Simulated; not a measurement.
# Structure of Bi

Bi in the cubic space group Im3̄m; a = 3.913 Å. This is the relaxed structure, by PBEsol.

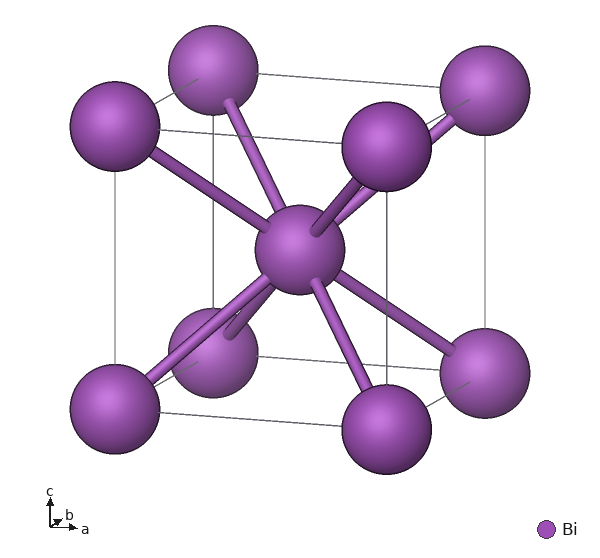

The picture shows more atoms than one cell owns: a corner is shared by eight cells, an edge by four and a face by two. That gives:

```
element        place  drawn  share of each  atoms
     Bi  at a corner      8            1/8      1
     Bi       inside      1              1      1
```

So the cell holds 2 Bi.

Its volume is 59.90 Å³ and the atoms in it weigh 417.96 u, so the density is 417.96 × 1.6605 / 59.90 = 11.59 g/cm³.

Bi normally takes another structure (R3̄m).

The underlying crystal structure is not the ambient form of Bi, or its cell was measured under non-ambient conditions.

Measured cost: 24 s on 4 threads of Arm Neoverse V1, shared host (cell relaxation, PBEsol, Bi, 1 atom, k-mesh 16×16×16, cutoff 420 eV).
